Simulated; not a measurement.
# AlSn: a listed cell, distorted in several ways

Aim: see how energy, forces, stress and gap of AlSn answer to moves of single atoms, random distortions, further strains and shifts, distortions that keep the symmetry, other functionals. Nothing is relaxed unless a step says so.

Program: an electronic-structure code. Level of theory: DFT PBEsol, scalar-relativistic, plane waves, PAW. These are calculated values, not measurements.

### 1 Starting point

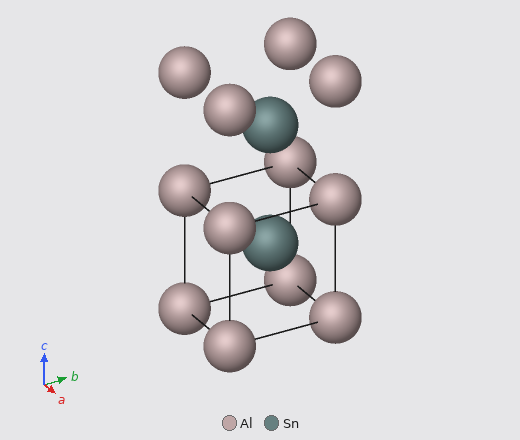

The starting structure, seen slightly off an axis (aluminium light grey, tin teal). 1×1×2 cells are drawn. Atoms on the faces are drawn again on the opposite ones.

Structure file:

```cif
data_structure
_symmetry_space_group_name_H-M 'P 1'
_symmetry_Int_Tables_number 1
_cell_length_a 4.1981
_cell_length_b 4.1981
_cell_length_c 3.3068
_cell_angle_alpha 90.000
_cell_angle_beta 90.000
_cell_angle_gamma 120.000
_cell_volume 50.47
loop_
_atom_site_label
_atom_site_type_symbol
_atom_site_fract_x
_atom_site_fract_y
_atom_site_fract_z
_atom_site_occupancy
Al1 Al 0.00000 0.00000 0.00000 1
Sn1 Sn 0.33333 0.66667 0.50000 1
```

The structure comes from the Materials Project (structure only).

### 2 A distortion that keeps the symmetry

What differs from the listed cell: strain xx, yy, zz, yz, xz, xy = -3.0, -3.0, +0.0, +0.0, +0.0, +0.0 %.

File input.yaml:

```yaml
crystal:
  lattice:
    - [4.0705671671, 0.0, 0.0]
    - [-2.0352835835, 3.5252145745, 0.0]
    - [0.0, 0.0, 3.3055903981]
  atoms:
    - { symbol: Al, position: [0.0, 0.0, 0.0] }
    - { symbol: Sn, position: [0.33333333, 0.66666667, 0.5] }
basis:
  ecutwfc: 420
kpoints:
  mp_grid: { grid: [12, 12, 12] }
hamiltonian:
  xc: pbesol
scf:
  occupations: { method: gaussian, width: 0.1 }
output:
  forces: true
  stress: true
  eigenvalues: true
```

Launch:

```sh
$ dft run input.yaml --threads 1 --pin off --max-ram 1331MiB --backend cpu --events-out ev --progress --plain --runs-dir out
```

The program printed, shortened:

```text
Warning: RAYON_NUM_THREADS=1 ignored (pool sized by the plan → 1); use --threads N
[...]
Pseudopotentials: kind: paw
Pseudopotential: Al, paw, valence charge 3, recommended cutoff 420 eV (normal), Al.paw
Pseudopotential: Sn, paw, valence charge 14, recommended cutoff 420 eV (normal), Sn.paw
Functional definition: PBEsol
[...]
Crystal: 2 atoms, lattice volume = 47.434 Å³
Basis set: ecut = 420 eV, 911 PW (Γ), exchange–correlation on 60×60×48 points (8 copies of the dense FFT grid, shifted against one another)
Bands: 13, of which v1, the nominal top of the filled ones, is band 9 counted from 1 (8 counted from 0)
Symmetry: 12 space group operations
Space group: P-6m2 (ITA 187), of the structure as read, at distance tolerance 3.6e-5 Å
k-points: 133 of 1728 (time reversal used)
[...]
SCF iter   1: F=—  HF=-6473.930311 eV  |F-HF|=—  |Δ(HF+E_count)|=         —  Δρ=2.36e-3  dr2=2.45e-3  ethr=1.77e-3  ⟨swp⟩=5.6  Hψ=10693  notcnv=0
[...]
SCF iter   7: F=-6473.928824 eV  HF=-6473.928824 eV  |F-HF|=2.52e-8  |Δ(HF+E_count)|=   2.46e-7  Δρ=8.24e-6  dr2=2.02e-8  ethr=5.88e-10  ⟨swp⟩=6.7  Hψ=7670  notcnv=0
[...]
SCF converged after 7 iterations
Free energy (F): -6473.928824 eV
[...]
E sigma→0 (E₀):  -6473.926128 eV
Entropy (-TS):   -0.005392 eV (-2.696 meV/atom)
Fermi energy:    8.415722 eV
[...]
--- Forces (eV/Å), atoms counted from 1 ---
  atom   1  Al    -0.00000000    -0.00000000     0.00000000
  atom   2  Sn     0.00000000     0.00000000     0.00000000
[...]
--- Stress (GPa, compression-positive) ---
        1.706147      -0.000000       0.000000
       -0.000000       1.706147       0.000000
        0.000000       0.000000      -0.084492
  P = ⅓ Tr σ = 1.1093 GPa (11.093 kbar)
--- Band table (eV; the first three rows and the last of 133) ---
  k-point 0: bands = ["-12.8254", "-12.7038", "-12.7038", "-12.6937", "-12.6937", "-2.3311", "8.5008", "8.5008", "9.8825", "10.7107", "11.8699", "11.8699", "13.3953"]
[...]
```

It took 14 s on 1 thread of an x86-64 CPU, shared host; peak memory 0.41 GiB.

### 3 Another functional, on a distorted cell: LDA

Against the listed cell: strain xx, yy, zz, yz, xz, xy = -4.8, -4.8, +4.2, +0.0, +0.0, +0.0 %.

input.yaml, as its differences from that of step 2:

```diff
@@ -2,5 +2,5 @@
   lattice:
-    - [4.0705671671, 0.0, 0.0]
-    - [-2.0352835835, 3.5252145745, 0.0]
-    - [0.0, 0.0, 3.3055903981]
+    - [3.9968484325, 0.0, 0.0]
+    - [-1.9984242162, 3.4613722775, 0.0]
+    - [0.0, 0.0, 3.4459329848]
   atoms:
@@ -13,3 +13,3 @@
 hamiltonian:
-  xc: pbesol
+  xc: lda
 scf:
```

Launch:

```sh
$ dft run input.yaml --threads 1 --pin off --max-ram 1331MiB --backend cpu --events-out ev --progress --plain --runs-dir out
```

The program printed, shortened:

```text
Warning: RAYON_NUM_THREADS=1 ignored (pool sized by the plan → 1); use --threads N
[...]
[... 3 set-up lines as earlier in the session ...]
Functional definition: SPW92
[...]
Crystal: 2 atoms, lattice volume = 47.673 Å³
Basis set: ecut = 420 eV, 935 PW (Γ)
Bands: 13, of which v1, the nominal top of the filled ones, is band 9 counted from 1 (8 counted from 0)
[... 2 set-up lines as earlier in the session ...]
k-points: 133 of 1728 (time reversal used)
[...]
SCF iter   1: F=—  HF=-6392.010386 eV  |F-HF|=—  |Δ(HF+E_count)|=         —  Δρ=5.41e-3  dr2=7.96e-3  ethr=1.77e-3  ⟨swp⟩=5.6  Hψ=10606  notcnv=0
[...]
SCF iter   6: F=-6392.006377 eV  HF=-6392.006377 eV  |F-HF|=8.71e-9  |Δ(HF+E_count)|=   2.10e-7  Δρ=4.33e-6  dr2=1.57e-8  ethr=5.88e-10  ⟨swp⟩=7.2  Hψ=8268  notcnv=0
[...]
SCF converged after 6 iterations
Free energy (F): -6392.006377 eV
[...]
E sigma→0 (E₀):  -6392.003715 eV
Entropy (-TS):   -0.005324 eV (-2.662 meV/atom)
Fermi energy:    8.205880 eV
[...]
--- Forces (eV/Å), atoms counted from 1 ---
  atom   1  Al     0.00000000    -0.00000000     0.00000000
  atom   2  Sn    -0.00000000     0.00000000    -0.00000000
[...]
--- Stress (GPa, compression-positive) ---
        0.403339       0.000000       0.000000
        0.000000       0.403339       0.000000
        0.000000       0.000000      -3.828723
  P = ⅓ Tr σ = -1.0073 GPa (-10.073 kbar)
--- Band table (eV; the first three rows and the last of 133) ---
  k-point 0: bands = ["-13.0029", "-12.9149", "-12.9149", "-12.9137", "-12.9137", "-2.4791", "8.7383", "8.7383", "9.5058", "9.9905", "12.0523", "12.0523", "12.5171"]
[...]
```

It took 13 s on 1 thread of an x86-64 CPU, shared host; peak memory 0.4 GiB.

### 4 A change within a subgroup

Against the listed cell: strain xx, yy, zz, yz, xz, xy = +2.6, +2.6, -6.4, +0.0, +0.0, +0.0 %; atoms moved by 0.25 Å root mean square, at most 0.25 Å.

File input.yaml:

```yaml
crystal:
  lattice:
    - [4.3080120207, 0.0, 0.0]
    - [-2.1540060103, 3.7308478497, 0.0]
    - [0.0, 0.0, 3.0958040245]
  atoms:
    - { symbol: Al, position: [0.0, 0.0, -0.0756007157] }
    - { symbol: Sn, position: [0.33333333, 0.66666667, 0.5756007157] }
basis:
  ecutwfc: 420
kpoints:
  mp_grid: { grid: [12, 12, 12] }
hamiltonian:
  xc: pbesol
scf:
  occupations: { method: gaussian, width: 0.1 }
output:
  forces: true
  stress: true
  eigenvalues: true
  populations: true
```

Launch:

```sh
$ dft run input.yaml --threads 1 --pin off --max-ram 1331MiB --backend cpu --events-out ev --progress --plain --runs-dir out
```

The program printed, shortened:

```text
Warning: RAYON_NUM_THREADS=1 ignored (pool sized by the plan → 1); use --threads N
[...]
[... 4 set-up lines as earlier in the session ...]
[...]
Crystal: 2 atoms, lattice volume = 49.757 Å³
Basis set: ecut = 420 eV, 965 PW (Γ), exchange–correlation on 60×60×48 points (8 copies of the dense FFT grid, shifted against one another)
Bands: 13, of which v1, the nominal top of the filled ones, is band 9 counted from 1 (8 counted from 0)
Symmetry: 6 space group operations
Space group: P3m1 (ITA 156), of the structure as read, at distance tolerance 3.7e-5 Å
k-points: 193 of 1728 (time reversal used)
[...]
SCF converged after 7 iterations
Free energy (F): -6473.816413 eV
[...]
E sigma→0 (E₀):  -6473.814896 eV
Entropy (-TS):   -0.003033 eV (-1.517 meV/atom)
Fermi energy:    7.991177 eV
[...]
--- Forces (eV/Å), atoms counted from 1 ---
  atom   1  Al     0.00000000     0.00000000     0.45011968
  atom   2  Sn    -0.00000000    -0.00000000    -0.45011929
[...]
--- Stress (GPa, compression-positive) ---
        1.290683      -0.000000       0.000000
       -0.000000       1.290683      -0.000000
        0.000000       0.000000       2.371970
  P = ⅓ Tr σ = 1.6511 GPa (16.511 kbar)
--- Band table (eV; the first three rows and the last of 193) ---
  k-point 0: bands = ["-13.5077", "-13.2923", "-13.2923", "-13.2507", "-13.2507", "-2.7716", "6.9969", "6.9969", "7.7463", "10.5394", "10.5394", "12.5267", "13.3465"]
[...]
--- Löwdin populations: 2 sites ---
  site symbol       q [e]
     0     Al      2.9874
     1     Sn     13.9418
  spilling = 0.004168 (of n_electrons = 17.000000)
```

Wall time 27 s (1 thread of an x86-64 CPU, shared host); peak memory 0.45 GiB.

Per atom:

```
atom  Löwdin electrons
 Al1              2.99
 Sn2             13.94
```

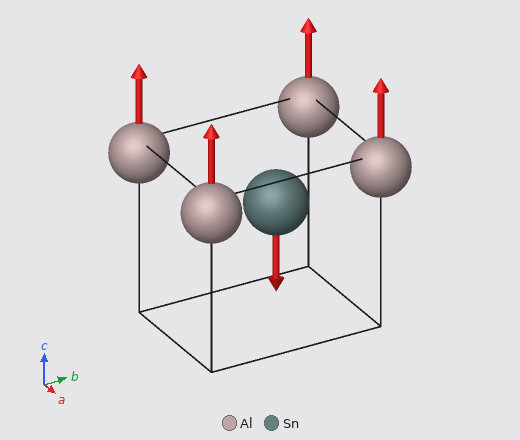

The distorted cell with the forces as red arrows; the longest stands for 0.45 eV/Å.

### 5 A random distortion, cell strained

The change: strain xx, yy, zz, yz, xz, xy = +2.2, +1.8, +3.4, -0.6, -1.0, -0.5 %; atoms moved by 0.03 Å root mean square, at most 0.03 Å.

File input.yaml:

```yaml
crystal:
  lattice:
    - [4.2918493141, -0.0206126986, -0.0419810562]
    - [-2.1637757776, 3.7104328203, -0.0007143986]
    - [-0.03306847, -0.0197418766, 3.4208670846]
  atoms:
    - { symbol: Al, position: [-0.0057550258, 0.0018483546, 0.0025069197] }
    - { symbol: Sn, position: [0.3390883558, 0.6648183154, 0.4974930803] }
basis:
  ecutwfc: 420
kpoints:
  mp_grid: { grid: [10, 10, 10] }
hamiltonian:
  xc: pbesol
scf:
  occupations: { method: gaussian, width: 0.1 }
output:
  forces: true
  stress: true
  eigenvalues: true
  populations: true
```

Launch:

```sh
$ dft run input.yaml --threads 1 --pin off --max-ram 1331MiB --backend cpu --events-out ev --progress --plain --runs-dir out
```

The program printed, shortened:

```text
Warning: RAYON_NUM_THREADS=1 ignored (pool sized by the plan → 1); use --threads N
[...]
[... 4 set-up lines as earlier in the session ...]
[...]
Crystal: 2 atoms, lattice volume = 54.316 Å³
Basis set: ecut = 420 eV, 1067 PW (Γ), exchange–correlation on 60×60×48 points (8 copies of the dense FFT grid, shifted against one another)
Bands: 13, of which v1, the nominal top of the filled ones, is band 9 counted from 1 (8 counted from 0)
Symmetry: 1 space group operations
Space group: P1 (ITA 1), of the structure as read, at distance tolerance 3.8e-5 Å
k-points: 504 of 1000 (time reversal used)
[...]
SCF converged after 8 iterations
Free energy (F): -6473.836074 eV
[...]
E sigma→0 (E₀):  -6473.833604 eV
Entropy (-TS):   -0.004939 eV (-2.470 meV/atom)
Fermi energy:    6.896388 eV
[...]
--- Forces (eV/Å), atoms counted from 1 ---
  atom   1  Al     0.17917236    -0.03732579    -0.00179938
  atom   2  Sn    -0.17917706     0.03732712     0.00179964
[...]
--- Stress (GPa, compression-positive) ---
       -4.123620       0.651730       0.094944
        0.651730      -3.682389       0.138262
        0.094944       0.138262      -7.178064
  P = ⅓ Tr σ = -4.9947 GPa (-49.947 kbar)
--- Band table (eV; the first three rows and the last of 504) ---
  k-point 0: bands = ["-14.3213", "-14.2288", "-14.2266", "-14.2263", "-14.2257", "-3.0522", "6.7643", "6.9468", "7.3086", "9.1719", "9.9102", "10.2963", "11.8441"]
[...]
--- Löwdin populations: 2 sites ---
  site symbol       q [e]
     0     Al      3.0041
     1     Sn     13.9350
  spilling = 0.003580 (of n_electrons = 17.000000)
```

It took 79 s on 1 thread of an x86-64 CPU, shared host; peak memory 0.68 GiB.

By site:

```
atom  Löwdin electrons
 Al1              3.00
 Sn2             13.94
```

### 6 A distortion that keeps the symmetry

The change: strain xx, yy, zz, yz, xz, xy = +2.0, +2.0, +3.5, +0.0, +0.0, +0.0 %.

File input.yaml:

```yaml
crystal:
  lattice:
    - [4.2839148945, 0.0, 0.0]
    - [-2.1419574472, 3.7099791262, 0.0]
    - [0.0, 0.0, 3.4240416577]
  atoms:
    - { symbol: Al, position: [0.0, 0.0, 0.0] }
    - { symbol: Sn, position: [0.33333333, 0.66666667, 0.5] }
basis:
  ecutwfc: 420
kpoints:
  mp_grid: { grid: [12, 12, 12] }
hamiltonian:
  xc: pbesol
scf:
  occupations: { method: gaussian, width: 0.1 }
output:
  forces: true
  stress: true
  eigenvalues: true
```

Launch:

```sh
$ dft run input.yaml --threads 1 --pin off --max-ram 1331MiB --backend cpu --events-out ev --progress --plain --runs-dir out
```

The program printed, shortened:

```text
Warning: RAYON_NUM_THREADS=1 ignored (pool sized by the plan → 1); use --threads N
[...]
[... 4 set-up lines as earlier in the session ...]
[...]
Crystal: 2 atoms, lattice volume = 54.419 Å³
Basis set: ecut = 420 eV, 1073 PW (Γ), exchange–correlation on 60×60×48 points (8 copies of the dense FFT grid, shifted against one another)
Bands: 13, of which v1, the nominal top of the filled ones, is band 9 counted from 1 (8 counted from 0)
[... 1 set-up line as earlier in the session ...]
Space group: P-6m2 (ITA 187), of the structure as read, at distance tolerance 3.8e-5 Å
k-points: 133 of 1728 (time reversal used)
[...]
SCF iter   1: F=—  HF=-6473.835920 eV  |F-HF|=—  |Δ(HF+E_count)|=         —  Δρ=2.37e-3  dr2=3.60e-3  ethr=1.77e-3  ⟨swp⟩=5.7  Hψ=10759  notcnv=0
[...]
SCF iter   8: F=-6473.833978 eV  HF=-6473.833978 eV  |F-HF|=1.07e-8  |Δ(HF+E_count)|=   1.56e-7  Δρ=4.68e-6  dr2=7.97e-9  ethr=5.88e-10  ⟨swp⟩=7.0  Hψ=8192  notcnv=0
[...]
SCF converged after 8 iterations
Free energy (F): -6473.833978 eV
[...]
E sigma→0 (E₀):  -6473.831557 eV
Entropy (-TS):   -0.004842 eV (-2.421 meV/atom)
Fermi energy:    6.839321 eV
[...]
--- Forces (eV/Å), atoms counted from 1 ---
  atom   1  Al     0.00000000    -0.00000000     0.00000000
  atom   2  Sn    -0.00000000     0.00000000    -0.00000000
[...]
--- Stress (GPa, compression-positive) ---
       -4.224259       0.000000       0.000000
        0.000000      -4.224259       0.000000
        0.000000       0.000000      -6.510818
  P = ⅓ Tr σ = -4.9864 GPa (-49.864 kbar)
--- Band table (eV; the first three rows and the last of 133) ---
  k-point 0: bands = ["-14.3330", "-14.2472", "-14.2472", "-14.2422", "-14.2422", "-3.0540", "6.8419", "6.8419", "7.2838", "9.1433", "10.0810", "10.0810", "11.8185"]
[...]
```

It took 14 s on 1 thread of an x86-64 CPU, shared host; peak memory 0.42 GiB.

### 7 Functional and cell changed: r2SCAN

The change: strain xx, yy, zz, yz, xz, xy = +1.4, +1.4, +10.4, +0.0, +0.0, +0.0 %.

File input.yaml:

```yaml
crystal:
  lattice:
    - [4.2576347533, 0.0, 0.0]
    - [-2.1288173766, 3.6872198564, 0.0]
    - [0.0, 0.0, 3.6513543205]
  atoms:
    - { symbol: Al, position: [0.0, 0.0, 0.0] }
    - { symbol: Sn, position: [0.33333333, 0.66666667, 0.5] }
basis:
  ecutwfc: 500
kpoints:
  mp_grid: { grid: [12, 12, 12] }
hamiltonian:
  xc: r2scan
scf:
  occupations: { method: gaussian, width: 0.1 }
output:
  forces: true
  stress: true
  eigenvalues: true
```

Launch:

```sh
$ dft run input.yaml --threads 1 --pin off --max-ram 1331MiB --backend cpu --events-out ev --progress --plain --runs-dir out
```

The program printed, shortened:

```text
Warning: RAYON_NUM_THREADS=1 ignored (pool sized by the plan → 1); use --threads N
[...]
[... 1 set-up line as earlier in the session ...]
Pseudopotential: Al, paw, valence charge 3, recommended cutoff 500 eV (meta_gga), Al.paw
Pseudopotential: Sn, paw, valence charge 14, recommended cutoff 500 eV (meta_gga), Sn.paw
Functional definition: r2SCAN
[...]
Crystal: 2 atoms, lattice volume = 57.322 Å³
Basis set: ecut = 500 eV, 1471 PW (Γ), exchange–correlation on 128×128×108 points (64 copies of the dense FFT grid, shifted against one another)
Bands: 13, of which v1, the nominal top of the filled ones, is band 9 counted from 1 (8 counted from 0)
[... 1 set-up line as earlier in the session ...]
Space group: P-6m2 (ITA 187), of the structure as read, at distance tolerance 3.9e-5 Å
k-points: 133 of 1728 (time reversal used)
[...]
SCF iter   1: F=—  HF=-6578.263283 eV  |F-HF|=—  |Δ(HF+E_count)|=         —  Δρ=4.56e-3  dr2=1.12e-2  dr2_τ=1.55e-3  ethr=1.77e-3  ⟨swp⟩=5.6  Hψ=10737  notcnv=0
[...]
SCF iter   6: F=-6578.266586 eV  HF=-6578.266586 eV  |F-HF|=2.42e-9  |Δ(HF+E_count)|=   2.05e-7  Δρ=4.65e-6  dr2=1.36e-8  dr2_τ=8.46e-11  ethr=5.88e-10  ⟨swp⟩=7.9  Hψ=8874  notcnv=0
[...]
SCF converged after 6 iterations
Free energy (F): -6578.266586 eV
[...]
E sigma→0 (E₀):  -6578.263828 eV
Entropy (-TS):   -0.005516 eV (-2.758 meV/atom)
Fermi energy:    6.381704 eV
[...]
--- Forces (eV/Å), atoms counted from 1 ---
  atom   1  Al     0.00000000     0.00000000     0.00000000
  atom   2  Sn    -0.00000000     0.00000000     0.00000000
[...]
--- Stress (GPa, compression-positive) ---
       -4.456474       0.000000       0.000000
        0.000000      -4.456474       0.000000
        0.000000       0.000000      -9.290372
  P = ⅓ Tr σ = -6.0678 GPa (-60.678 kbar)
--- Band table (eV; the first three rows and the last of 133) ---
  k-point 0: bands = ["-15.5979", "-15.5489", "-15.5489", "-15.5468", "-15.5468", "-3.6961", "6.7849", "6.7849", "7.2409", "7.6640", "10.1332", "10.1332", "10.9307"]
[...]
```

Wall time 32 s (1 thread of an x86-64 CPU, shared host); peak memory 0.55 GiB.

[end of part 1 of 2]
